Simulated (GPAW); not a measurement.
# Cost against accuracy in the optics of BN (Qingsongite)

How far do the settings move the optical read-outs of BN (Qingsongite)?

Program: GPAW 26.7.0. Level of theory: DFT, LDA, plane-wave PAW (GPAW data sets), scalar-relativistic, RPA, optical limit. Results are calculated unless marked as measured.

## (1) The starting structure

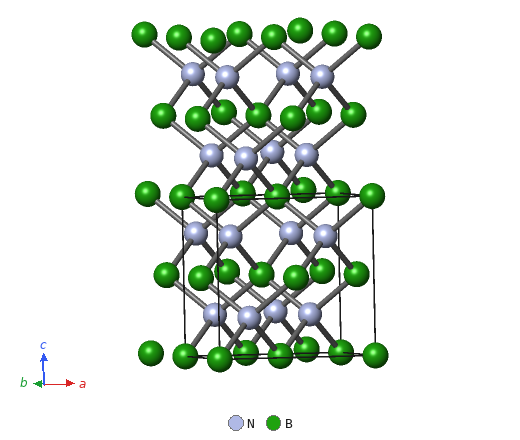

The cell as given, slightly off an axis (nitrogen light blue, boron green). 1×2×2 cells are drawn. This picture shows the conventional cell, with its axes. Bonds to atoms that aren't drawn are left out. Some periodic images of atoms are drawn too.

As a file:

```cif
data_structure
_symmetry_space_group_name_H-M 'P 1'
_symmetry_Int_Tables_number 1
_cell_length_a 2.5562
_cell_length_b 2.5562
_cell_length_c 2.5562
_cell_angle_alpha 60.000
_cell_angle_beta 60.000
_cell_angle_gamma 60.000
_cell_volume 11.81
loop_
_atom_site_label
_atom_site_type_symbol
_atom_site_fract_x
_atom_site_fract_y
_atom_site_fract_z
_atom_site_occupancy
N1 N 0.75000 0.75000 0.75000 1
B2 B 0.00000 0.00000 0.00000 1
```

## (2) Bands for the response

The response needs many more empty bands than the density does.

This step: DFT, LDA, plane-wave PAW (GPAW data sets), scalar-relativistic, bands at fixed density (GPAW 26.7.0).

Input file nscf.py:

```python
from ase.dft.bandgap import bandgap
from gpaw import GPAW, FermiDirac

calc = GPAW('gs.gpw').fixed_density(kpts={'size': (16, 16, 16), 'gamma': True}, nbands=22, convergence={'bands': 16},
                                    occupations=FermiDirac(0.001), txt='nscf.txt')
print('gap (eV)', bandgap(calc, output=None)[0])
print('direct gap (eV)', bandgap(calc, direct=True, output=None)[0])
print('top band over the Fermi level (eV)', min(calc.get_eigenvalues(kpt=k)[15] for k in range(len(calc.get_ibz_k_points()))) - calc.get_fermi_level())
calc.write('full.gpw', mode='all')
```

Launch:

```sh
> OMP_NUM_THREADS=1 python nscf.py
```

Numbers of over 12 decimals in the logs are rounded to 6 here.

The program printed:

```text
Diagonalizing LCAO Hamiltonian
Converting LCAO to pw mode
convergence criteria:
- Maximum integral of absolute [eigenst]ate change: 4e-08 eV^2 / valence electron
maximum number of iterations: 150

SCF iterations
|iter     |      energy | eigst |  dens |
|iter:   1||             | +3.09 |       |
|iter:   2||             | +1.27 |       |
|iter:   3||             | -1.12 |       |
|iter:   4||             | -2.87 |       |
|iter:   5||             | -4.77 |       |
|iter:   6||             | -6.35 |       |
|iter:   7||             | -7.61c|       |
SCF steps: 7
  __  _  _
 | _ |_)|_||  |
 |__||  | ||/\| - 26.7.0

Versions:
  Python: 3.12.14
  ASE:    3.29.0
  Numpy:  2.5.5
  Scipy:  1.18.1
  Libxc:  7.0.0

Input parameters:
  mode=PW(ecut=500.0),
  convergence={'bands': 16},
  gpts=array([14, 14, 14]),
  kpts=MonkhorstPack(size=(16, 16, 16), gamma=True),
  maxiter=150,
  nbands=22,
  occupations=Occupations(name='fermi-dirac', width=0.001, fixmagmom=False),
  parallel={},
  xc=XC(name='LDA')

--- standard output ---
gap (eV) 4.285039
direct gap (eV) 8.656956
top band over the Fermi level (eV) 37.974021
```

Wall time 17 s (1 thread of Arm Neoverse V1, shared host); peak memory 0.15 GiB.

Read-outs, printed or worked out from the files:

| Property | Result |
| --- | --- |
| gap on the k-mesh | 4.285 eV |
| direct gap on the mesh | 8.657 eV |

## (3) Dielectric function, RPA

Local fields let the induced charge screen the field inside the cell, which as a rule lowers ε, most along directions where the density is uneven.

This step: DFT, LDA, plane-wave PAW (GPAW data sets), scalar-relativistic, RPA, optical limit (GPAW 26.7.0).

Input file df.py:

```python
from gpaw.response.df import DielectricFunction

df = DielectricFunction('full.gpw', frequencies={'type': 'nonlinear', 'domega0': 0.03, 'omega2': 8},
                        ecut=50,
                        eta=0.15,
                        nbands=16,
                        txt='df.txt')
for direction in ['x']:
    df.get_dielectric_function(xc='RPA', direction=direction, filename=f'df_{direction}.csv')
```

Launch:

```sh
> OMP_NUM_THREADS=1 python df.py
```

The program printed:

```text
Using integrator: PointIntegrator
NonLinearFrequencyDescriptor(from 0.000 to 72.933 eV, 510 points)
Nonperiodic BCs:  [False False False]
Using integrator: PointIntegrator
NonLinearFrequencyDescriptor(from 0.000 to 72.933 eV, 510 points)
Nonperiodic BCs:  [False False False]

Calculating chi0 body with:
    Ground state adapter containing:
    Number of spins: 1
    Number of kpoints: 4096
    Number of irreducible kpoints: 145
    Number of completely occupied states: 4
    Number of partially occupied states: 4

    Linear response parametrization:
    q_c: [0.0, 0.0, 0.0]
[...]
Calculating chi0 optical extensions with:
    Ground state adapter containing:
    Number of spins: 1
    Number of kpoints: 4096
    Number of irreducible kpoints: 145
    Number of completely occupied states: 4
    Number of partially occupied states: 4

    Linear response parametrization:
    Number of frequency points: 510
    Planewave cutoff: 50.0
    Number of bands: 16
    Number of planewaves: 15
    Broadening (eta): 0.15
Integrating chi0 head and wings.

Symmetries of q_c:
    Direct symmetries (Uq -> q): 24
    Indirect symmetries (TUq -> q): 24
In total 48 allowed symmetries.

145 groups of equivalent kpoints. 96.4599609375% reduction.

Integral kind: spectral function wings
```

Wall time 3.7 s (1 thread); peak memory 0.2 GiB.

Read-outs, printed or worked out from the files:

- electronic dielectric constant ε∞, mean over x, y and z (by symmetry where fewer were run): 4.582
- main peak of Im epsilon, first axis: 11.83 eV

The Im ε, E ∥ x has structure finer than the step of the table below, so its rows give means over 1 eV, whole bins alone (the curve runs from 0 to 14.0 eV). Peaks (eV: height): 11.8: 14.6.

Values under the direct gap are tails of Lorentzian lines. Im ε, E ∥ x against photon energy; means over each step:

| photon energy (eV) | Im ε, E ∥ x |
| --- | --- |
| 1 | 0.00710 |
| 2 | 0.0149 |
| 3 | 0.0242 |
| 4 | 0.0365 |
| 5 | 0.0543 |
| 6 | 0.0835 |
| 7 | 0.142 |
| 8 | 0.337 |
| 9 | 2.50 |
| 10 | 6.84 |
| 11 | 9.75 |
| 12 | 13.2 |
| 13 | 8.18 |

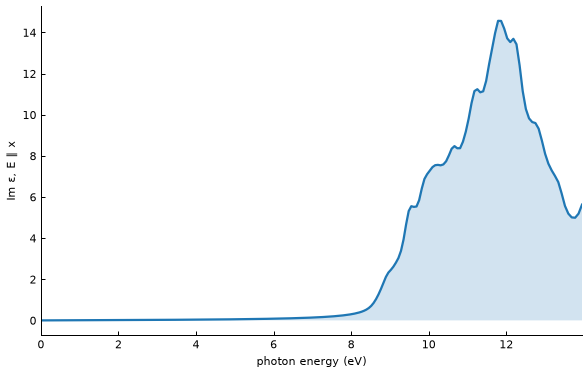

Im ε, E ∥ x, plotted against photon energy.

## (4) Scissors of 0.4 eV

A scissors shift moves all empty bands up rigidly, as a cheap stand-in for the quasiparticle correction.

Changes to df.py since step 3:

```diff
@@ -6,2 +6,3 @@
                         nbands=16,
+                        eshift=0.4,
                         txt='df.txt')
```

Launch:

```sh
> OMP_NUM_THREADS=1 python df.py
```

The program printed:

```text
Using integrator: PointIntegrator
NonLinearFrequencyDescriptor(from 0.000 to 72.933 eV, 510 points)
Nonperiodic BCs:  [False False False]
Using integrator: PointIntegrator
NonLinearFrequencyDescriptor(from 0.000 to 72.933 eV, 510 points)
Nonperiodic BCs:  [False False False]

Calculating chi0 body with:
    Ground state adapter containing:
    Number of spins: 1
    Number of kpoints: 4096
    Number of irreducible kpoints: 145
    Number of completely occupied states: 4
    Number of partially occupied states: 4

    Linear response parametrization:
    q_c: [0.0, 0.0, 0.0]
[...]
Calculating chi0 optical extensions with:
    Ground state adapter containing:
    Number of spins: 1
    Number of kpoints: 4096
    Number of irreducible kpoints: 145
    Number of completely occupied states: 4
    Number of partially occupied states: 4

    Linear response parametrization:
    Number of frequency points: 510
    Planewave cutoff: 50.0
    Number of bands: 16
    Number of planewaves: 15
    Broadening (eta): 0.15
Integrating chi0 head and wings.

Symmetries of q_c:
    Direct symmetries (Uq -> q): 24
    Indirect symmetries (TUq -> q): 24
In total 48 allowed symmetries.

145 groups of equivalent kpoints. 96.4599609375% reduction.

Integral kind: spectral function wings
```

The job ended after 3.8 s (1 thread; peak memory 0.2 GiB).

Read-outs, printed or worked out from the files:

| Item | Value |
| --- | --- |
| electronic dielectric constant ε∞, mean over x, y and z (by symmetry where fewer were run) | 4.476 |
| main peak of Im epsilon, first axis | 12.23 eV |

The Im ε has structure finer than the step of the table below, so its rows give means over 1 eV, whole bins alone (the curve runs from 0 to 14.0 eV). Peaks (eV: height): base run 11.8: 14.6; scissors of 0.4 eV 12.3: 14.6.

The runs together. Table of Im ε by photon energy; means over each step:

| photon energy (eV) | base run | scissors of 0.4 eV |
| --- | --- | --- |
| 1 | 0.00710 | 0.00641 |
| 2 | 0.0149 | 0.0134 |
| 3 | 0.0242 | 0.0217 |
| 4 | 0.0365 | 0.0323 |
| 5 | 0.0543 | 0.0473 |
| 6 | 0.0835 | 0.0707 |
| 7 | 0.142 | 0.113 |
| 8 | 0.337 | 0.219 |
| 9 | 2.50 | 1.19 |
| 10 | 6.84 | 5.29 |
| 11 | 9.75 | 8.32 |
| 12 | 13.2 | 12.7 |
| 13 | 8.18 | 10.5 |

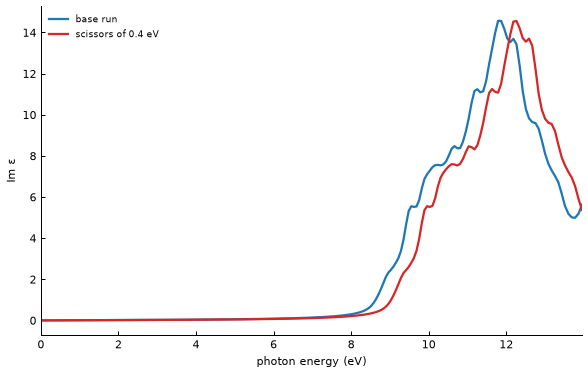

Im ε, plotted against photon energy.

ε∞ goes from 4.58 to 4.48 and the main peak goes from 11.8 to 12.2 eV, at about the same cost with the bands' step included (this step alone took 3.8 s, against 3.7 s).

## (5) Scissors of 0.8 eV

The gap is opened by hand; the transitions move up and the static response falls.

Changes to df.py since step 4:

```diff
@@ -6,3 +6,3 @@
                         nbands=16,
-                        eshift=0.4,
+                        eshift=0.8,
                         txt='df.txt')
```

Launch:

```sh
> OMP_NUM_THREADS=1 python df.py
```

The program printed:

```text
Using integrator: PointIntegrator
NonLinearFrequencyDescriptor(from 0.000 to 72.933 eV, 510 points)
Nonperiodic BCs:  [False False False]
Using integrator: PointIntegrator
NonLinearFrequencyDescriptor(from 0.000 to 72.933 eV, 510 points)
Nonperiodic BCs:  [False False False]

Calculating chi0 body with:
    Ground state adapter containing:
    Number of spins: 1
    Number of kpoints: 4096
    Number of irreducible kpoints: 145
    Number of completely occupied states: 4
    Number of partially occupied states: 4

    Linear response parametrization:
    q_c: [0.0, 0.0, 0.0]
[...]
Calculating chi0 optical extensions with:
    Ground state adapter containing:
    Number of spins: 1
    Number of kpoints: 4096
    Number of irreducible kpoints: 145
    Number of completely occupied states: 4
    Number of partially occupied states: 4

    Linear response parametrization:
    Number of frequency points: 510
    Planewave cutoff: 50.0
    Number of bands: 16
    Number of planewaves: 15
    Broadening (eta): 0.15
Integrating chi0 head and wings.

Symmetries of q_c:
    Direct symmetries (Uq -> q): 24
    Indirect symmetries (TUq -> q): 24
In total 48 allowed symmetries.

145 groups of equivalent kpoints. 96.4599609375% reduction.

Integral kind: spectral function wings
```

Wall time 3.8 s (1 thread); peak memory 0.2 GiB.

Numbers from this step:

| Property | Result |
| --- | --- |
| electronic dielectric constant ε∞, mean over x, y and z (by symmetry where fewer were run) | 4.375 |
| main peak of Im epsilon, first axis | 12.63 eV |

The Im ε has structure finer than the step of the table below, so its rows give means over 1 eV, whole bins alone (the curve runs from 0 to 14.0 eV). Peaks (eV: height): base run 11.8: 14.6; scissors of 0.8 eV 12.6: 14.6.

The runs together. Table of Im ε by photon energy; means over each step:

| photon energy (eV) | base run | scissors of 0.8 eV |
| --- | --- | --- |
| 1 | 0.00710 | 0.00581 |
| 2 | 0.0149 | 0.0121 |
| 3 | 0.0242 | 0.0195 |
| 4 | 0.0365 | 0.0287 |
| 5 | 0.0543 | 0.0415 |
| 6 | 0.0835 | 0.0607 |
| 7 | 0.142 | 0.0933 |
| 8 | 0.337 | 0.162 |
| 9 | 2.50 | 0.485 |
| 10 | 6.84 | 3.42 |
| 11 | 9.75 | 7.40 |
| 12 | 13.2 | 10.7 |
| 13 | 8.18 | 12.7 |

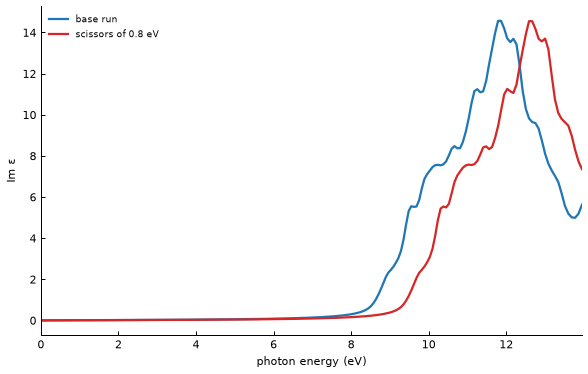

Im ε against photon energy.

ε∞ goes from 4.58 to 4.37 and the main peak goes from 11.8 to 12.6 eV, at about the same cost with the bands' step included (this step alone took 3.8 s, against 3.7 s).

## (6) Scissors of 1.2 eV

Changes to df.py since step 5:

```diff
@@ -6,3 +6,3 @@
                         nbands=16,
-                        eshift=0.8,
+                        eshift=1.2,
                         txt='df.txt')
```

Launch:

```sh
> OMP_NUM_THREADS=1 python df.py
```

The program printed:

```text
Using integrator: PointIntegrator
NonLinearFrequencyDescriptor(from 0.000 to 72.933 eV, 510 points)
Nonperiodic BCs:  [False False False]
Using integrator: PointIntegrator
NonLinearFrequencyDescriptor(from 0.000 to 72.933 eV, 510 points)
Nonperiodic BCs:  [False False False]

Calculating chi0 body with:
    Ground state adapter containing:
    Number of spins: 1
    Number of kpoints: 4096
    Number of irreducible kpoints: 145
    Number of completely occupied states: 4
    Number of partially occupied states: 4

    Linear response parametrization:
    q_c: [0.0, 0.0, 0.0]
[...]
Calculating chi0 optical extensions with:
    Ground state adapter containing:
    Number of spins: 1
    Number of kpoints: 4096
    Number of irreducible kpoints: 145
    Number of completely occupied states: 4
    Number of partially occupied states: 4

    Linear response parametrization:
    Number of frequency points: 510
    Planewave cutoff: 50.0
    Number of bands: 16
    Number of planewaves: 15
    Broadening (eta): 0.15
Integrating chi0 head and wings.

Symmetries of q_c:
    Direct symmetries (Uq -> q): 24
    Indirect symmetries (TUq -> q): 24
In total 48 allowed symmetries.

145 groups of equivalent kpoints. 96.4599609375% reduction.

Integral kind: spectral function wings
```

The job ended after 3.7 s (1 thread; peak memory 0.2 GiB).

Read-outs, printed or worked out from the files:

```
electronic dielectric constant ε∞, mean over x, y and z (by symmetry where fewer were run) : 4.281
main peak of Im epsilon, first axis                                                        : 13.03 eV
```

The Im ε has structure finer than the step of the table below, so its rows give means over 1 eV, whole bins alone (the curve runs from 0 to 14.0 eV). Peaks (eV: height): base run 11.8: 14.6; scissors of 1.2 eV 13.0: 14.6.

The runs together. Im ε against photon energy; means over each step:

| photon energy (eV) | base run | scissors of 1.2 eV |
| --- | --- | --- |
| 1 | 0.00710 | 0.00528 |
| 2 | 0.0149 | 0.0110 |
| 3 | 0.0242 | 0.0176 |
| 4 | 0.0365 | 0.0257 |
| 5 | 0.0543 | 0.0367 |
| 6 | 0.0835 | 0.0527 |
| 7 | 0.142 | 0.0785 |
| 8 | 0.337 | 0.128 |
| 9 | 2.50 | 0.266 |
| 10 | 6.84 | 1.72 |
| 11 | 9.75 | 6.20 |
| 12 | 13.2 | 9.03 |
| 13 | 8.18 | 13.2 |

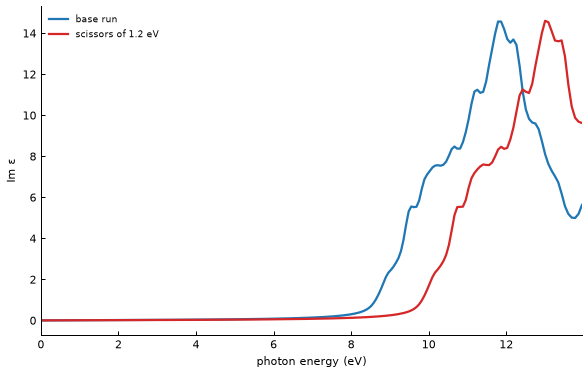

Im ε, plotted against photon energy.

ε∞ goes from 4.58 to 4.28, at about the same cost with the bands' step included (this step alone took 3.7 s, against 3.7 s).

## (7) Scissors of 1.6 eV

Changes to df.py since step 6:

```diff
@@ -6,3 +6,3 @@
                         nbands=16,
-                        eshift=1.2,
+                        eshift=1.6,
                         txt='df.txt')
```

Launch:

```sh
> OMP_NUM_THREADS=1 python df.py
```

The program printed:

```text
Using integrator: PointIntegrator
NonLinearFrequencyDescriptor(from 0.000 to 72.933 eV, 510 points)
Nonperiodic BCs:  [False False False]
Using integrator: PointIntegrator
NonLinearFrequencyDescriptor(from 0.000 to 72.933 eV, 510 points)
Nonperiodic BCs:  [False False False]

Calculating chi0 body with:
    Ground state adapter containing:
    Number of spins: 1
    Number of kpoints: 4096
    Number of irreducible kpoints: 145
    Number of completely occupied states: 4
    Number of partially occupied states: 4

    Linear response parametrization:
    q_c: [0.0, 0.0, 0.0]
[...]
Calculating chi0 optical extensions with:
    Ground state adapter containing:
    Number of spins: 1
    Number of kpoints: 4096
    Number of irreducible kpoints: 145
    Number of completely occupied states: 4
    Number of partially occupied states: 4

    Linear response parametrization:
    Number of frequency points: 510
    Planewave cutoff: 50.0
    Number of bands: 16
    Number of planewaves: 15
    Broadening (eta): 0.15
Integrating chi0 head and wings.

Symmetries of q_c:
    Direct symmetries (Uq -> q): 24
    Indirect symmetries (TUq -> q): 24
In total 48 allowed symmetries.

145 groups of equivalent kpoints. 96.4599609375% reduction.

Integral kind: spectral function wings
```

Run time: 3.8 s. Hardware: 1 thread; peak memory 0.2 GiB.

This step gave:

- electronic dielectric constant ε∞, mean over x, y and z (by symmetry where fewer were run): 4.191

The Im ε has structure finer than the step of the table below, so its rows give means over 1 eV, whole bins alone (the curve runs from 0 to 14.0 eV). Peaks (eV: height): base run 11.8: 14.6; scissors of 1.6 eV 13.4: 14.6.

The runs together. Table of Im ε by photon energy; means over each step:

| photon energy (eV) | base run | scissors of 1.6 eV |
| --- | --- | --- |
| 1 | 0.00710 | 0.00482 |
| 2 | 0.0149 | 0.00999 |
| 3 | 0.0242 | 0.0159 |
| 4 | 0.0365 | 0.0232 |
| 5 | 0.0543 | 0.0327 |
| 6 | 0.0835 | 0.0461 |
| 7 | 0.142 | 0.0670 |
| 8 | 0.337 | 0.104 |
| 9 | 2.50 | 0.188 |
| 10 | 6.84 | 0.774 |
| 11 | 9.75 | 4.34 |
| 12 | 13.2 | 7.84 |
| 13 | 8.18 | 11.9 |

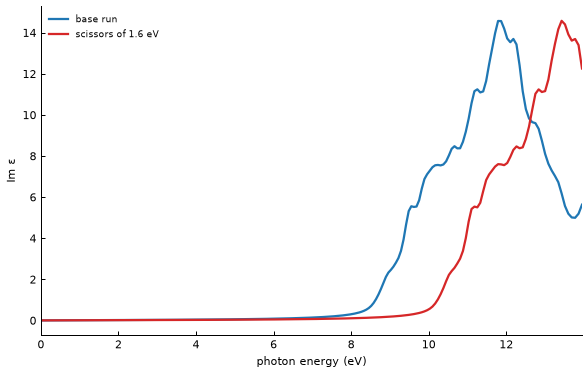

Im ε against photon energy.

ε∞ goes from 4.58 to 4.19, at about the same cost with the bands' step included (this step alone took 3.8 s, against 3.7 s).

## (8) Scissors of 2 eV

Changes to df.py since step 7:

```diff
@@ -6,3 +6,3 @@
                         nbands=16,
-                        eshift=1.6,
+                        eshift=2.0,
                         txt='df.txt')
```

Launch:

```sh
> OMP_NUM_THREADS=1 python df.py
```

The program printed:

```text
Using integrator: PointIntegrator
NonLinearFrequencyDescriptor(from 0.000 to 72.933 eV, 510 points)
Nonperiodic BCs:  [False False False]
Using integrator: PointIntegrator
NonLinearFrequencyDescriptor(from 0.000 to 72.933 eV, 510 points)
Nonperiodic BCs:  [False False False]

Calculating chi0 body with:
    Ground state adapter containing:
    Number of spins: 1
    Number of kpoints: 4096
    Number of irreducible kpoints: 145
    Number of completely occupied states: 4
    Number of partially occupied states: 4

    Linear response parametrization:
    q_c: [0.0, 0.0, 0.0]
[...]
Calculating chi0 optical extensions with:
    Ground state adapter containing:
    Number of spins: 1
    Number of kpoints: 4096
    Number of irreducible kpoints: 145
    Number of completely occupied states: 4
    Number of partially occupied states: 4

    Linear response parametrization:
    Number of frequency points: 510
    Planewave cutoff: 50.0
    Number of bands: 16
    Number of planewaves: 15
    Broadening (eta): 0.15
Integrating chi0 head and wings.

Symmetries of q_c:
    Direct symmetries (Uq -> q): 24
    Indirect symmetries (TUq -> q): 24
In total 48 allowed symmetries.

145 groups of equivalent kpoints. 96.4599609375% reduction.

Integral kind: spectral function wings
```

Elapsed: 3.8 s, on 1 thread; peak memory 0.2 GiB.

Read-outs, printed or worked out from the files:

| Quantity | Value |
| --- | --- |
| electronic dielectric constant ε∞, mean over x, y and z (by symmetry where fewer were run) | 4.107 |

The Im ε has structure finer than the step of the table below, so its rows give means over 1 eV, whole bins alone (the curve runs from 0 to 14.0 eV). Peaks (eV: height): base run 11.8: 14.6.

The runs together. Im ε against photon energy; means over each step:

| photon energy (eV) | base run | scissors of 2 eV |
| --- | --- | --- |
| 1 | 0.00710 | 0.00441 |
| 2 | 0.0149 | 0.00912 |
| 3 | 0.0242 | 0.0145 |
| 4 | 0.0365 | 0.0209 |
| 5 | 0.0543 | 0.0293 |
| 6 | 0.0835 | 0.0408 |
| 7 | 0.142 | 0.0580 |
| 8 | 0.337 | 0.0868 |
| 9 | 2.50 | 0.145 |
| 10 | 6.84 | 0.341 |
| 11 | 9.75 | 2.51 |
| 12 | 13.2 | 6.84 |
| 13 | 8.18 | 9.76 |

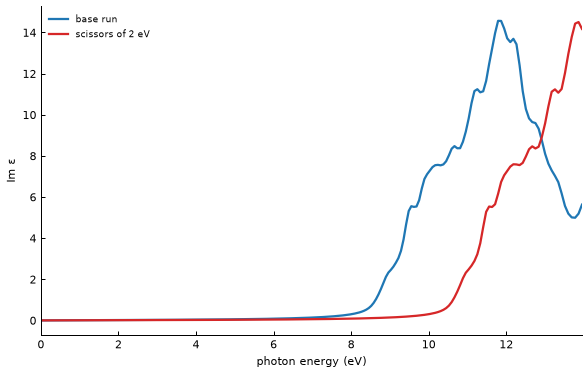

Im ε against photon energy.

ε∞ goes from 4.58 to 4.11, at about the same cost with the bands' step included (this step alone took 3.8 s, against 3.7 s).

## (9) The ladder

Times include the step that made the bands; memory is that of the last step alone.

Times are for 1 thread of Arm Neoverse V1, shared host. The runs compared:

| no. | run | electronic dielectric constant ε∞, mean over x, y and z (by symmetry where fewer were run) | time | memory (GiB) |
| --- | --- | --- | --- | --- |
| 1 | dielectric function, RPA | 4.582 | 20 s | 0.2 |
| 2 | scissors of 0.4 eV | 4.476 | 21 s | 0.2 |
| 3 | scissors of 0.8 eV | 4.375 | 21 s | 0.2 |
| 4 | scissors of 1.2 eV | 4.281 | 21 s | 0.2 |
| 5 | scissors of 1.6 eV | 4.191 | 21 s | 0.2 |
| 6 | scissors of 2 eV | 4.107 | 21 s | 0.2 |

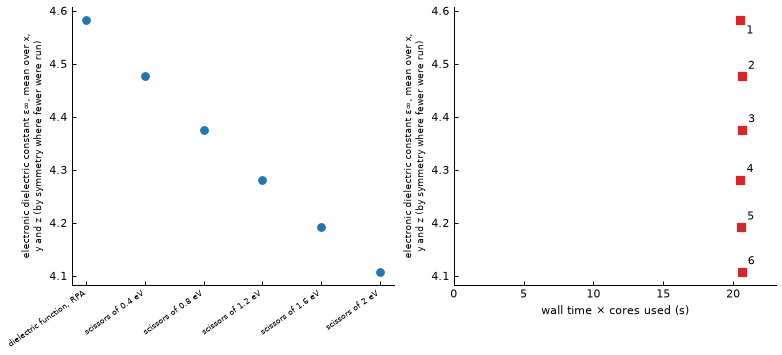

The series as plots; the last panel sets the first result against cost, with the runs numbered as in the table.

## (10) Results

| Item | Value |
| --- | --- |
| electronic dielectric constant ε∞, mean over x, y and z (by symmetry where fewer were run) (RPA) | 4.58 |
| main peak of Im epsilon, first axis | 11.8 eV |

In words: ε∞ moves most in “scissors of 2 eV” (-10 %), “scissors of 1.6 eV” (-9 %) and “scissors of 1.2 eV” (-7 %). On the mesh the gap is 4.29 eV and the least direct gap 8.66 eV, so on this mesh the band edges lie at different points. Across the runs of step 9 the electronic dielectric constant ε∞, mean over x, y and z (by symmetry where fewer were run) runs from 4.11 (scissors of 2 eV) to 4.58 (dielectric function, RPA). Excitons and phonon-assisted transitions are missing; LDA gaps are as a rule too small, which pulls the onset down and ε∞ up. The sum runs over mesh points, so small or evenly spaced maxima can still be ripples of the mesh.

[Machine, clock and banner lines and Python warnings are left out of the logs.]

[Logs are printed without paths, hosts, clocks, repeated set-up lines and the standing remarks that a program may print on its own settings, such as how far it seeks lower states.]

[Hosts, paths, dates, database ids (printed as entryN), source tags and the programs' standing remarks are cut or masked in the printed files.]
